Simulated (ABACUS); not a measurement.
## Run report: Pt, band-structure run

The run: band-structure run of Pt (1 atom in the cell). Method and program: Kohn-Sham DFT of a periodic cell, SCAN, SG15 ONCV 1.2 PBE, no spin polarisation (ABACUS 3.10.1).

The structure derives from an entry of the Crystallography Open Database. It belongs to a series of runs on one base structure; here: bands on the converged density.

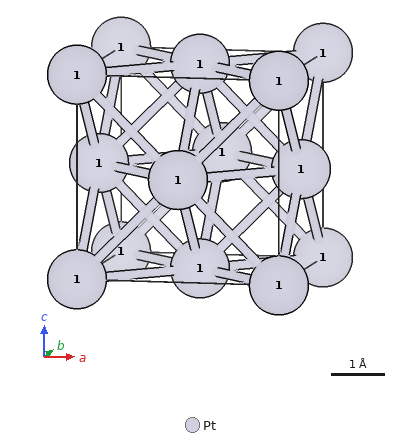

The structure (ball-and-stick view of the cell 4 times as large as that of the calculation, set on its symmetry axes, seen slightly off an axis; atoms are numbered from 1 in the order of the input).

The input:
```
INPUT_PARAMETERS
suffix              Pt
calculation         nscf
basis_type          lcao
pseudo_dir          ./
orbital_dir         ./
symmetry            -1
dft_functional      scan
ecutwfc             100.0
pseudo_rcut         10
nspin               1
nbands              19
ks_solver           genelpa
smearing_method     fd
smearing_sigma      0.00367493
scf_thr             1e-07
scf_nmax            100
mixing_type         broyden
mixing_beta         0.7
mixing_tau          1
init_chg            file
out_band            1
```

File STRU:
```
ATOMIC_SPECIES
Pt 195.0840 Pt_ONCV_PBE-1.2.upf

NUMERICAL_ORBITAL
Pt_confined-atom_7au_3s2p2d1f.orb

LATTICE_CONSTANT
1.8897261246

LATTICE_VECTORS
0.0000000000 1.9609000000 1.9609000000
1.9609000000 0.0000000000 1.9609000000
1.9609000000 1.9609000000 0.0000000000

ATOMIC_POSITIONS
Direct

Pt
0.0
1
0.0000000000 0.0000000000 0.0000000000 1 1 1
```

File KPT:
```
K_POINTS
12
Line
0.00000000 0.00000000 0.00000000 10 // G
0.50000000 0.00000000 0.50000000 10 // X
0.50000000 0.25000000 0.75000000 10 // W
0.37500000 0.37500000 0.75000000 10 // K
0.00000000 0.00000000 0.00000000 10 // G
0.50000000 0.50000000 0.50000000 10 // L
0.62500000 0.25000000 0.62500000 10 // U
0.50000000 0.25000000 0.75000000 10 // W
0.50000000 0.50000000 0.50000000 10 // L
0.37500000 0.37500000 0.75000000 1 // K
0.62500000 0.25000000 0.62500000 10 // U
0.50000000 0.00000000 0.50000000 1 // X
```

Command:
```bash
OMP_NUM_THREADS=1 mpirun -np 4 abacus > log
```

What the program printed:
```
ABACUS v3.10.1

               Atomic-orbital Based Ab-initio Computation at UStc

 ------------------------------------------------------------------------------------

 READING GENERAL INFORMATION
                           global_out_dir = OUT.Pt/
                           global_in_card = INPUT
                               pseudo_dir = ./
                              orbital_dir = ./
                                    DSIZE = 4
                                    GSIZE = 1

 READING UNITCELL INFORMATION
                                    ntype = 1
                  lattice constant (Bohr) = 1.88973
              lattice constant (Angstrom) = 1

 READING ATOM TYPE 1
                               atom label = Pt
                      L=0, number of zeta = 3
                      L=1, number of zeta = 2
                      L=2, number of zeta = 2
                      L=3, number of zeta = 1
             number of atom for this type = 1

                        TOTAL ATOM NUMBER = 1
DIRECT COORDINATES
    atom                   x                   y                   z     mag                  vx                  vy                  vz
taud_Pt1            0.0000000000        0.0000000000        0.0000000000  0.0000        0.0000000000        0.0000000000        0.0000000000

                          Volume (Bohr^3) = 101.764
                             Volume (A^3) = 15.0798

 Lattice vectors: (Cartesian coordinate: in unit of a_0)
                   +0             +1.9609             +1.9609
              +1.9609                  +0             +1.9609
              +1.9609             +1.9609                  +0
 Reciprocal vectors: (Cartesian coordinate: in unit of 2 pi/a_0)
            -0.254985           +0.254985           +0.254985
            +0.254985           -0.254985           +0.254985
            +0.254985           +0.254985           -0.254985
 The esolver type has been set to : ksdft_lcao

                PAO radial cut off (Bohr) = 10

 Read in pseudopotential file is Pt_ONCV_PBE-1.2.upf
                     pseudopotential type = NC
          exchange-correlation functional = PBE
                 nonlocal core correction = 0
                        valence electrons = 18
                                     lmax = 3
                           number of zeta = 0
                     number of projectors = 8
                           L of projector = 0
                           L of projector = 0
                           L of projector = 1
                           L of projector = 1
                           L of projector = 2
                           L of projector = 2
                           L of projector = 3
                           L of projector = 3
 XC functional updated to : scan
          exchange-correlation functional = SCAN
     initial pseudo atomic orbital number = 0

 SETUP THE ELECTRONS NUMBER
            electron number of element Pt = 18
      total electron number of element Pt = 18
            AUTOSET number of electrons:  = 18
                           occupied bands = 9
                                   NLOCAL = 26
                                   NBANDS = 19
                                   NBANDS = 19
                                   NLOCAL = 26

%%%%%%%%%%%%%%%%%%%%%%%%%%%%%%%%%%%%%%%%%%%%%%%%%%%%%%%%%%%%%%%%%%%%%%%%%%%%%%%%%%%%%%%%%%%%%%%%%%%%%%%%%%
 Warning: the number of valence electrons in pseudopotential > 10 for Pt: [Xe] 4f14 5d9 6s1
 Pseudopotentials with additional electrons can yield (more) accurate outcomes, but may be less efficient.
 If you're confident that your chosen pseudopotential is appropriate, you can safely ignore this warning.
%%%%%%%%%%%%%%%%%%%%%%%%%%%%%%%%%%%%%%%%%%%%%%%%%%%%%%%%%%%%%%%%%%%%%%%%%%%%%%%%%%%%%%%%%%%%%%%%%%%%%%%%%%

 SETUP THE PLANE WAVE BASIS
 energy cutoff for charge/potential (unit:Ry) = 400
            fft grid for charge/potential = [ 36, 36, 36 ]
                        fft grid division = [ 3, 3, 3 ]
        big fft grid for charge/potential = [ 12, 12, 12 ]
                                     nbxx = 432
                                     nrxx = 11664

 SETUP PLANE WAVES FOR CHARGE/POTENTIAL
                    number of plane waves = 13803
                         number of sticks = 757

 PARALLEL PW FOR CHARGE/POTENTIAL
     PROC   COLUMNS(POT)             PW
        1            189           3450
        2            189           3452
        3            190           3451
        4            189           3450
 --------------- sum -------------------
        4            757          13803
                            number of |g| = 187
                                  max |g| = 36.1496
                                  min |g| = 0

----------- Double Check Mixing Parameters Begin ------------
mixing_type: broyden
mixing_beta: 0.7
mixing_gg0: 1
mixing_gg0_min: 0.1
mixing_ndim: 8
----------- Double Check Mixing Parameters End ------------

 SETUP K-POINTS
                                    nspin = 1
                                   nkstot = 102
K-POINTS DIRECT COORDINATES
 KPOINTS    DIRECT_X    DIRECT_Y    DIRECT_Z  WEIGHT
       1  0.00000000  0.00000000  0.00000000  1.0000
       2  0.05000000  0.00000000  0.05000000  1.0000
       3  0.10000000  0.00000000  0.10000000  1.0000
       4  0.15000000  0.00000000  0.15000000  1.0000
       5  0.20000000  0.00000000  0.20000000  1.0000
       6  0.25000000  0.00000000  0.25000000  1.0000
       7  0.30000000  0.00000000  0.30000000  1.0000
       8  0.35000000  0.00000000  0.35000000  1.0000
       9  0.40000000  0.00000000  0.40000000  1.0000
      10  0.45000000  0.00000000  0.45000000  1.0000
      11  0.50000000  0.00000000  0.50000000  1.0000
      12  0.50000000  0.02500000  0.52500000  1.0000
      13  0.50000000  0.05000000  0.55000000  1.0000
      14  0.50000000  0.07500000  0.57500000  1.0000
      15  0.50000000  0.10000000  0.60000000  1.0000
      16  0.50000000  0.12500000  0.62500000  1.0000
      17  0.50000000  0.15000000  0.65000000  1.0000
      18  0.50000000  0.17500000  0.67500000  1.0000
      19  0.50000000  0.20000000  0.70000000  1.0000
      20  0.50000000  0.22500000  0.72500000  1.0000
      21  0.50000000  0.25000000  0.75000000  1.0000
      22  0.48750000  0.26250000  0.75000000  1.0000
      23  0.47500000  0.27500000  0.75000000  1.0000
      24  0.46250000  0.28750000  0.75000000  1.0000
      25  0.45000000  0.30000000  0.75000000  1.0000
      26  0.43750000  0.31250000  0.75000000  1.0000
      27  0.42500000  0.32500000  0.75000000  1.0000
      28  0.41250000  0.33750000  0.75000000  1.0000
      29  0.40000000  0.35000000  0.75000000  1.0000
      30  0.38750000  0.36250000  0.75000000  1.0000
[... 72 further k points ...]

           k-point number in this process = 102
       minimum distributed K point number = 102

[... K-POINTS CARTESIAN COORDINATES: 102 rows ...]

[... K-POINTS DIRECT COORDINATES: 102 rows ...]

 SETUP PLANE WAVES FOR WAVE FUNCTIONS
     energy cutoff for wavefunc (unit:Ry) = 100
              fft grid for wave functions = [ 36, 36, 36 ]
                    number of plane waves = 2229
                         number of sticks = 223

 PARALLEL PW FOR WAVE FUNCTIONS
     PROC   COLUMNS(POT)             PW
        1             55            557
        2             56            556
        3             56            558
        4             56            558
 --------------- sum -------------------
        4            223           2229

 SET NONLOCAL PSEUDOPOTENTIAL PROJECTORS
 max number of nonlocal projetors among all species is 8

 -------------------------------------------
 NONSELF-CONSISTENT
 -------------------------------------------

 SETUP SEARCHING RADIUS FOR PROGRAM TO SEARCH ADJACENT ATOMS
                  longest orb rcut (Bohr) = 7
   longest nonlocal projector rcut (Bohr) = 3.08
                     search radius (Bohr) = 20.2
              searching radius is (Bohr)) = 20.2
         searching radius unit is (Bohr)) = 1.89
                         PeriodicBoundary = 1
                        Radius(unit:lat0) = 10.7
                                   glayer = [ 6, 6, 6 ]
                             glayer_minus = [ 5, 5, 5 ]

Find the coordinate range of the input atom(unit:lat0).
                                  min_tau = [ -19.6, -19.6, -19.6 ]
                                  max_tau = [ 19.6, 19.6, 19.6 ]
                                BoxNumber = [ 11, 11, 11 ]

 SETUP EXTENDED REAL SPACE GRID FOR GRID INTEGRATION
                          real space grid = [ 36, 36, 36 ]
                 big cell numbers in grid = [ 12, 12, 12 ]
             meshcell numbers in big cell = [ 3, 3, 3 ]
                        extended fft grid = [ 20, 20, 20 ]
                dimension of extened grid = [ 53, 53, 53 ]
                            UnitCellTotal = 125
              Atom number in sub-FFT-grid = 1
    Local orbitals number in sub-FFT-grid = 26
                                ParaV.nnr = 42081
                                 init_chg = file
 try to read charge from file
 Read in the charge density: OUT.Pt//Pt-CHARGE-DENSITY.restart
 try to read kinetic energy density from file
 Read in the kinetic energy density: OUT.Pt//Pt-TAU-DENSITY.restart

 LCAO ALGORITHM --------------- ION=   1  ELEC=   1--------------------------------
[... levels at 102 k points of this process ...]

 Density error is 0.00000000000
----------------------------------------------------------
     Energy           Rydberg                 eV
----------------------------------------------------------
 E_KohnSham     -242.4317936671      -3298.4537702324
 E_KS(sigma->0) -242.4313605786      -3298.4478777621
 E_Harris       -242.4317936671      -3298.4537702324
 E_band         -11.0994947788       -151.0163739123
 E_one_elec     -58.4548364356       -795.3188511821
 E_Hartree      39.6350880382        539.2630380512
 E_xc           -23.1699872852       -315.2438496661
 E_Ewald        -200.4411918076      -2727.1423224947
 E_entropy(-TS) -0.0008661769        -0.0117849407
 E_descf        0.0000000000         0.0000000000
 E_exx          0.0000000000         0.0000000000
 E_Fermi        1.7372459621         23.6364439118
----------------------------------------------------------

 charge density convergence is achieved
 final etot is -3298.4537702 eV
 EFERMI = 23.636443912 eV

 STATE ENERGY(eV) AND OCCUPATIONS    NSPIN == 1
 1/102 kpoint (Cartesian) = 0.0000 0.0000 0.0000 (437 pws)
       1       -78.3916      0.0196078
       2       -31.3176      0.0196078
       3       -31.3176      0.0196078
       4       -31.3176      0.0196078
       5        12.2760      0.0196078
       6        19.2360      0.0196078
       7        19.2360      0.0196078
       8        19.2360      0.0196078
       9        21.4294      0.0196078
      10        21.4294      0.0196078
      11        38.5522        0.00000
      12        43.8104        0.00000
      13        43.8104        0.00000
      14        43.8104        0.00000
      15        53.8449        0.00000
      16        59.0120        0.00000
      17        59.0120        0.00000
      18        59.0120        0.00000
      19        59.1459        0.00000

 2/102 kpoint (Cartesian) = 0.0000 0.025498 0.0000 (434 pws)
       1       -78.3904      0.0196078
       2       -31.3299      0.0196078
       3       -31.3223      0.0196078
       4       -31.3223      0.0196078
       5        12.4177      0.0196078
       6        19.1397      0.0196078
       7        19.3089      0.0196078
       8        19.3089      0.0196078
       9        21.3234      0.0196078
      10        21.4657      0.0196078
      11        38.7849        0.00000
      12        43.5424        0.00000
      13        43.8435        0.00000
      14        43.8435        0.00000
      15        54.5139        0.00000
      16        56.3129        0.00000
      17        56.3129        0.00000
      18        57.8443        0.00000
      19        59.2522        0.00000

 3/102 kpoint (Cartesian) = 0.0000 0.050997 0.0000 (434 pws)
       1       -78.3870      0.0196078
       2       -31.3656      0.0196078
       3       -31.3360      0.0196078
       4       -31.3360      0.0196078
       5        12.8342      0.0196078
       6        18.8695      0.0196078
       7        19.5263      0.0196078
       8        19.5263      0.0196078
       9        21.0266      0.0196078
      10        21.5725      0.0196078
      11        39.4569        0.00000
      12        42.9451        0.00000
      13        43.8531        0.00000
      14        43.8531        0.00000
      15        53.8967        0.00000
      16        53.8967        0.00000
      17        54.8052        0.00000
      18        56.6924        0.00000
      19        59.5481        0.00000

 4/102 kpoint (Cartesian) = 0.0000 0.076495 0.0000 (431 pws)
       1       -78.3816      0.0196078
       2       -31.4206      0.0196078
       3       -31.3572      0.0196078
       4       -31.3572      0.0196078
       5        13.4962      0.0196078
       6        18.4731      0.0196078
       7        19.8839      0.0196078
       8        19.8839      0.0196078
       9        20.6042      0.0196078
      10        21.7438      0.0196078
      11        40.4979        0.00000
      12        42.3719        0.00000
      13        43.5447        0.00000
      14        43.5447        0.00000
      15        51.5064        0.00000
      16        52.2771        0.00000
      17        52.2771        0.00000
      18        59.9382        0.00000
      19        59.9836        0.00000

 5/102 kpoint (Cartesian) = 0.0000 0.10199 0.0000 (431 pws)
       1       -78.3749      0.0196078
       2       -31.4890      0.0196078
       3       -31.3839      0.0196078
       4       -31.3839      0.0196078
       5        14.3367      0.0196078
       6        18.0097      0.0196078
       7        20.1731      0.0196078
       8        20.3732      0.0196078
       9        20.3732      0.0196078
      10        21.9677      0.0196078
      11        41.8079        0.00000
      12        42.0132        0.00000
      13        42.5721        0.00000
      14        42.5721        0.00000
      15        48.1285        0.00000
      16        51.8897        0.00000
      17        51.8897        0.00000
      18        60.5178        0.00000
      19        60.9566        0.00000

 6/102 kpoint (Cartesian) = 0.0000 0.12749 0.0000 (427 pws)
       1       -78.3674      0.0196078
       2       -31.5637      0.0196078
       3       -31.4135      0.0196078
       4       -31.4135      0.0196078
       5        15.2061      0.0196078
       6        17.5352      0.0196078
       7        19.9344      0.0196078
       8        20.9786      0.0196078
       9        20.9786      0.0196078
      10        22.2266      0.0196078
      11        41.0127        0.00000
      12        41.0127        0.00000
      13        41.7993        0.00000
      14        43.2677        0.00000
      15        45.0216        0.00000
      16        52.7149        0.00000
      17        52.7149        0.00000
      18        58.4460        0.00000
      19        61.1360        0.00000

[... levels at 96 further k points ...]

 --------------------------------------------
 !FINAL_ETOT_IS -3298.453770232399 eV
 --------------------------------------------

 Output bands in file: OUT.Pt/BANDS_1.dat
```

Results in brief:

| quantity | value |
| --- | --- |
| outcome | converged |
| space group (tolerance 0.01 Å) | Fm-3m (225) |
| electrons treated | 18 |
| Fermi energy of the self-consistent step | 23.245 eV |
| hardware | 4 threads of Intel Xeon (Granite Rapids), 16 GiB of memory available, shared host |
| wall time | 1.1 s (CPU time 3.8 s) |
| peak memory | 0.36 GiB |

Remarks:

Points of doubt noted for this run: home made orbitals. Spin–orbit coupling is left out, which matters for Pt.
